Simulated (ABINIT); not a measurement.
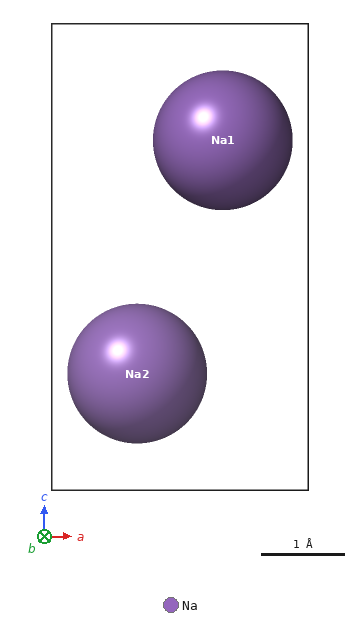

**Figure 1.** The structure as given in the input (spheres-only view of the cell of the calculation, along the b axis; atoms are numbered from 1 in the order of the input). An atom can appear more than once, as a periodic image.

Run report: Na, elastic calculation (part 1 of 2)

Na (P6₃/mmc, 2 atoms in the cell), computed with Kohn-Sham DFT of a periodic cell, LDA, HGH LDA, no spin polarisation (ABINIT 10.8.3).

The structure derives from an entry of the Crystallography Open Database.

### Log
```
.Version 10.8.3 of ABINIT
 DATASET    1 : space group P6_3/m m c (#194); Bravais hP (primitive hexag.)
================================================================================
 Values of the parameters that define the memory need for DATASET  1.
     intxc =       0    ionmov =       0      iscf =       7    lmnmax =       3
     lnmax =       3     mgfft =      40  mpssoang =       2    mqgrid =    3001
     natom =       2  nloc_mem =       1    nspden =       1   nspinor =       1
    nsppol =       1      nsym =      24    n1xccc =       0    ntypat =       1
    occopt =       3   xclevel =       1
       mpw =        1204          nfft =       23040          nkpt =         150
================================================================================
================================================================================

 DATASET    2 : space group P6_3/m m c (#194); Bravais hP (primitive hexag.)
================================================================================
 Values of the parameters that define the memory need for DATASET  2 (RF).
     intxc =       0      iscf =       7    lmnmax =       3     lnmax =       3
     mgfft =      40  mpssoang =       2    mqgrid =    3001     natom =       2
  nloc_mem =       1    nspden =       1   nspinor =       1    nsppol =       1
      nsym =      24    n1xccc =       0    ntypat =       1    occopt =       3
   xclevel =       1
      nfft =       23040          nkpt =        1028
================================================================================
================================================================================

--------------------------------------------------------------------------------
------------- Echo of variables that govern the present computation ------------
--------------------------------------------------------------------------------
 -outvars: echo values of preprocessed input variables --------
            acell      6.8010630576E+00  6.8010630549E+00  1.0701205292E+01 Bohr
              amu      2.29897680E+01
          chkprim           0
      chksymtnons           0
             ecut      1.50000000E+01 Hartree
           ecutsm      5.00000000E-01 Hartree
           getwfk1          0
           getwfk2          1
                       outvar_i_n : Printing only first  50 k-points.
              ixc           7
           jdtset        1    2
                       outvar_i_n : Printing only first  50 k-points.
           kptopt1          1
           kptopt2          2
         kptrlatt       16    0    0      0   16    0      0    0    8
          kptrlen      8.56096423E+01
            natom           2
            nband1          9
            nband2          9
           nbdbuf1          4
           nbdbuf2          2
           ndtset           2
            ngfft          24      24      40
             nkpt1        150
             nkpt2       1028
            nline1          6
            nline2          4
             nqpt1          0
             nqpt2          1
            nstep          80
             nsym          24
           ntypat           1
                       prtocc : prtvol=0, do not print more k-points.
                       prtocc : prtvol=0, do not print more k-points.
           occopt           3
        optdriver1          0
        optdriver2          1
           prtden           0
        prtebands           0
           prteig           0
            prtwf1          1
            prtwf2          0
           rfphon1          0
           rfphon2          1
           rfstrs1          0
           rfstrs2          3
            rprim      1.0000000000E+00  0.0000000000E+00  0.0000000000E+00
                      -5.0000000020E-01  8.6602540370E-01  0.0000000000E+00
                       0.0000000000E+00  0.0000000000E+00  1.0000000000E+00
          spgroup         194
           tolsym      1.00000000E-06
           tolvrs1     1.00000000E-15
           tolvrs2     1.00000000E-08
           tolwfr1     1.00000000E-14
           tolwfr2     0.00000000E+00
           tsmear      7.34986444E-03 Hartree
            typat      1  1
                       outvars : Printing only first  50 k-points.
           xangst      1.7994837888E+00  1.0389324493E+00  4.2471254746E+00
                      -3.6028374442E-12  2.0778648987E+00  1.4157084915E+00
            xcart      3.4005315288E+00  1.9632977926E+00  8.0259039694E+00
                      -6.8083760458E-12  3.9265955851E+00  2.6753013231E+00
             xred      6.6666666667E-01  3.3333333333E-01  7.5000000000E-01
                       3.3333333333E-01  6.6666666667E-01  2.5000000000E-01
            znucl       11.00000

================================================================================

 chkinp: Checking input parameters for consistency, jdtset=   1.

 chkinp: Checking input parameters for consistency, jdtset=   2.

================================================================================
== DATASET  1 ==================================================================

--- !DatasetInfo
iteration_state: {dtset: 1, }
dimensions: {natom: 2, nkpt: 150, mband: 9, nsppol: 1, nspinor: 1, nspden: 1, mpw: 1204, }
cutoff_energies: {ecut:  15.0, pawecutdg:  -1.0, }
electrons: {nelect:   2.00000000E+00, charge:   0.00000000E+00, occopt:   3.00000000E+00, tsmear:   7.34986444E-03, }
meta: {optdriver: 0, ionmov: 0, optcell: 0, iscf: 7, paral_kgb: 0, }
...

 Exchange-correlation functional for the present dataset will be:
  LDA: Perdew-Wang 92 LSD fit to Ceperley-Alder data - ixc=7
  J.P.Perdew and Y.Wang, PRB 45, 13244 (1992)

 Real(R)+Recip(G) space primitive vectors, cartesian coordinates (Bohr,Bohr^-1):
 R(1)=  6.8010631  0.0000000  0.0000000  G(1)=  0.1470358  0.0848912  0.0000000
 R(2)= -3.4005315  5.8898934  0.0000000  G(2)=  0.0000000  0.1697824  0.0000000
 R(3)=  0.0000000  0.0000000 10.7012053  G(3)=  0.0000000  0.0000000  0.0934474
 Unit cell volume ucvol=  4.2866392E+02 bohr^3
 Angles (23,13,12)=  9.00000000E+01  9.00000000E+01  1.20000000E+02 degrees

 getcut: wavevector=  0.0000  0.0000  0.0000  ngfft=  24  24  40
         ecut(hartree)=     15.000   => boxcut(ratio)=   2.02406

--- Pseudopotential description ------------------------------------------------
- pspini: atom type   1  psp file is ./Na.hgh
  11.00000   1.00000     10605                znucl, zion, pspdat
    3    1    1    0      2001   0.00000      pspcod,pspxc,lmax,lloc,mmax,r2well

 pspatm : COMMENT -
  the projectors are not normalized,
  so that the KB energies are not consistent with
  definition in PRB44, 8503 (1991).
  However, this does not influence the results obtained hereafter.

  -3.44845395E+01                                ecore*ucvol(ha*bohr**3)
--------------------------------------------------------------------------------

================================================================================

--- !BeginCycle
iteration_state: {dtset: 1, }
solver: {iscf: 7, nstep: 80, nline: 6, wfoptalg: 0, }
tolerances: {tolwfr: 1.00E-14, tolvrs: 1.00E-15, }
...

     iter   Etot(hartree)      deltaE(h)  residm     vres2
 ETOT  1 -0.47743122059042    -4.774E-01 5.650E-03 3.754E+00
 ETOT  2 -0.47840671643150    -9.755E-04 4.451E-09 3.294E-01
 ETOT  3 -0.47841439806391    -7.682E-06 4.325E-07 1.228E-02
 ETOT  4 -0.47841527887624    -8.808E-07 9.116E-08 8.877E-05
 ETOT  5 -0.47841528975695    -1.088E-08 8.493E-10 2.616E-06
 ETOT  6 -0.47841529024842    -4.915E-10 5.333E-11 1.430E-07
 ETOT  7 -0.47841529027913    -3.070E-11 4.557E-12 4.369E-09
 ETOT  8 -0.47841529027969    -5.613E-13 7.116E-14 4.783E-11
 ETOT  9 -0.47841529027969    -4.663E-15 9.263E-15 1.108E-12
 ETOT 10 -0.47841529027969     3.053E-15 9.262E-15 5.379E-14
 ETOT 11 -0.47841529027969    -4.607E-15 9.289E-15 1.100E-15
 ETOT 12 -0.47841529027970    -1.443E-15 9.290E-15 1.131E-17

 At SCF step   12  max residual=  9.29E-15 < tolwfr=  1.00E-14 AND vres2   =  1.13E-17 < tolvrs=  1.00E-15 =>converged.

 Cartesian components of stress tensor (hartree/bohr^3)
  sigma(1 1)=  2.16569395E-06  sigma(3 2)=  0.00000000E+00
  sigma(2 2)=  2.16569377E-06  sigma(3 1)=  0.00000000E+00
  sigma(3 3)= -1.49275443E-05  sigma(2 1)=  0.00000000E+00

--- !ResultsGS
iteration_state: {dtset: 1, }
comment   : Summary of ground state results
lattice_vectors:
- [  6.8010631,   0.0000000,   0.0000000, ]
- [ -3.4005315,   5.8898934,   0.0000000, ]
- [  0.0000000,   0.0000000,  10.7012053, ]
lattice_lengths: [   6.80106,    6.80106,   10.70121, ]
lattice_angles: [ 90.000,  90.000, 120.000, ] # degrees, (23, 13, 12)
lattice_volume:   4.2866392E+02
convergence: {deltae: -1.443E-15, res2:  1.131E-17, residm:  9.290E-15, diffor: null, }
etotal    :  -4.78415290E-01
entropy   :   0.00000000E+00
fermie    :   4.89535174E-02
cartesian_stress_tensor: # hartree/bohr^3
- [  2.16569395E-06,   0.00000000E+00,   0.00000000E+00, ]
- [  0.00000000E+00,   2.16569377E-06,   0.00000000E+00, ]
- [  0.00000000E+00,   0.00000000E+00,  -1.49275443E-05, ]
pressure_GPa:   1.0392E-01
xred      :
- [  6.6667E-01,   3.3333E-01,   7.5000E-01, Na]
- [  3.3333E-01,   6.6667E-01,   2.5000E-01, Na]
cartesian_forces: # hartree/bohr
- [ -9.89788361E-30,  -5.71454577E-30,  -0.00000000E+00, ]
- [  9.89788361E-30,   5.71454577E-30,  -0.00000000E+00, ]
force_length_stats: {min:   1.14290915E-29, max:   1.14290915E-29, mean:   1.14290915E-29, }
...

 Integrated electronic density in atomic spheres:
 ------------------------------------------------
 Atom  Sphere_radius  Integrated_density
    1        2.00000          0.08869817
    2        2.00000          0.08869817
================================================================================

 ----iterations are completed or convergence reached----

 Mean square residual over all n,k,spin=   19.348E-16; max=  92.900E-16
 reduced coordinates (array xred) for    2 atoms
       0.666666666667      0.333333333333      0.750000000000
       0.333333333333      0.666666666667      0.250000000000
 rms dE/dt=  5.4963E-29; max dE/dt=  0.0000E+00; dE/dt below (all hartree)
    1       0.000000000000      0.000000000000      0.000000000000
    2      -0.000000000000      0.000000000000      0.000000000000

 cartesian coordinates (angstrom) at end:
    1      1.79948378877551     1.03893244933920     4.24712547460788
    2     -0.00000000000360     2.07786489867839     1.41570849153596

 cartesian forces (hartree/bohr) at end:
    1     -0.00000000000000    -0.00000000000000    -0.00000000000000
    2      0.00000000000000     0.00000000000000    -0.00000000000000
 frms,max,avg= 6.5985891E-30 9.8978836E-30   0.000E+00  0.000E+00  0.000E+00 h/b

 cartesian forces (eV/Angstrom) at end:
    1     -0.00000000000000    -0.00000000000000    -0.00000000000000
    2      0.00000000000000     0.00000000000000    -0.00000000000000
 frms,max,avg= 3.3931309E-28 5.0896964E-28   0.000E+00  0.000E+00  0.000E+00 e/A
 length scales=  6.801063057600  6.801063054900 10.701205292500 bohr
              =  3.598967577555  3.598967576126  5.662833966144 angstroms
 Fermi (or HOMO) energy (hartree) =   0.04895   Average Vxc (hartree)=  -0.20165
 Eigenvalues (hartree) for nkpt= 150  k points:
 kpt#   1, nband=  9, wtk=  0.00049, kpt=  0.0000  0.0000  0.0000 (reduced coord)
  -0.08423    0.07772    0.09854    0.44281    0.44281    0.45266    0.45266    0.47289
   0.51575
      occupation numbers for kpt#   1
   2.00000    0.03914    0.00235    0.00000    0.00000    0.00000    0.00000    0.00000
   0.00000
 prteigrs : prtvol=0 or 1, do not print more k-points.

--- !EnergyTerms
iteration_state     : {dtset: 1, }
comment             : Components of total free energy in Hartree
kinetic             :  2.00198780998593E-01
hartree             :  1.56212281270321E-03
xc                  : -3.16347197090742E-01
Ewald energy        : -4.82509347916404E-01
psp_core            : -8.04465642970818E-02
local_psp           :  9.69167440322882E-02
non_local_psp       :  1.06365386450764E-01
internal            : -4.74260075009879E-01
'-kT*entropy'       : -4.15521526981627E-03
total_energy        : -4.78415290279696E-01
total_energy_eV     : -1.30183432497839E+01
band_energy         : -4.54120177322707E-03
...

 Cartesian components of stress tensor (hartree/bohr^3)
  sigma(1 1)=  2.16569395E-06  sigma(3 2)=  0.00000000E+00
  sigma(2 2)=  2.16569377E-06  sigma(3 1)=  0.00000000E+00
  sigma(3 3)= -1.49275443E-05  sigma(2 1)=  0.00000000E+00

-Cartesian components of stress tensor (GPa)         [Pressure=  1.0392E-01 GPa]
- sigma(1 1)=  6.37169158E-02  sigma(3 2)=  0.00000000E+00
- sigma(2 2)=  6.37169104E-02  sigma(3 1)=  0.00000000E+00
- sigma(3 3)= -4.39183517E-01  sigma(2 1)=  0.00000000E+00

================================================================================
== DATASET  2 ==================================================================

--- !DatasetInfo
iteration_state: {dtset: 2, }
dimensions: {natom: 2, nkpt: 1028, mband: 9, nsppol: 1, nspinor: 1, nspden: 1, mpw: 1204, }
cutoff_energies: {ecut:  15.0, pawecutdg:  -1.0, }
electrons: {nelect:   2.00000000E+00, charge:   0.00000000E+00, occopt:   3.00000000E+00, tsmear:   7.34986444E-03, }
meta: {optdriver: 1, rfphon: 1, rfstrs: 3, }
...

 mkfilename : getwfk/=0, take file _WFK from output of DATASET   1.

 Exchange-correlation functional for the present dataset will be:
  LDA: Perdew-Wang 92 LSD fit to Ceperley-Alder data - ixc=7
  J.P.Perdew and Y.Wang, PRB 45, 13244 (1992)

 Real(R)+Recip(G) space primitive vectors, cartesian coordinates (Bohr,Bohr^-1):
 R(1)=  6.8010631  0.0000000  0.0000000  G(1)=  0.1470358  0.0848912  0.0000000
 R(2)= -3.4005315  5.8898934  0.0000000  G(2)=  0.0000000  0.1697824  0.0000000
 R(3)=  0.0000000  0.0000000 10.7012053  G(3)=  0.0000000  0.0000000  0.0934474
 Unit cell volume ucvol=  4.2866392E+02 bohr^3
 Angles (23,13,12)=  9.00000000E+01  9.00000000E+01  1.20000000E+02 degrees
 setup1 : take into account q-point for computing boxcut.

 getcut: wavevector=  0.0000  0.0000  0.0000  ngfft=  24  24  40
         ecut(hartree)=     15.000   => boxcut(ratio)=   2.02406
--------------------------------------------------------------------------------

 symkchk : k-point set has full space-group symmetry.

 ==>  initialize data related to q vector <==

 The list of irreducible perturbations for this q vector is:
    1)    idir= 1    ipert=   1
    2)    idir= 3    ipert=   1
    3)    idir= 1    ipert=   5
    4)    idir= 2    ipert=   5
    5)    idir= 3    ipert=   5
    6)    idir= 1    ipert=   6
    7)    idir= 2    ipert=   6
    8)    idir= 3    ipert=   6

================================================================================

 The perturbation idir=   2  ipert=   1 is
 symmetric of a previously calculated perturbation.
 So, its SCF calculation is not needed.

 The perturbation idir=   1  ipert=   2 is
 symmetric of a previously calculated perturbation.
 So, its SCF calculation is not needed.

 The perturbation idir=   2  ipert=   2 is
 symmetric of a previously calculated perturbation.
 So, its SCF calculation is not needed.

 The perturbation idir=   3  ipert=   2 is
 symmetric of a previously calculated perturbation.
 So, its SCF calculation is not needed.

--------------------------------------------------------------------------------
 Perturbation wavevector (in red.coord.)   0.000000  0.000000  0.000000
 Perturbation : displacement of atom   1   along direction   1
 Found     2 symmetries that leave the perturbation invariant.
 symkpt : the number of k-points, thanks to the symmetries,
 is reduced to   650 .

--------------------------------------------------------------------------------

--------------------------------------------------------------------------------

 dfpt_looppert : total number of electrons, from k and k+q
  fully or partially occupied states are    2.000000E+00 and    2.000000E+00.
 Initialisation of the first-order wave-functions :
  ireadwf=   0
```

Run time: the LDA elastic-constant run behind this (2 atoms in its input) took 1.7 min of wall time on 4 MPI ranks of Intel Xeon Platinum 8488C (Sapphire Rapids). The host was shared with other jobs.
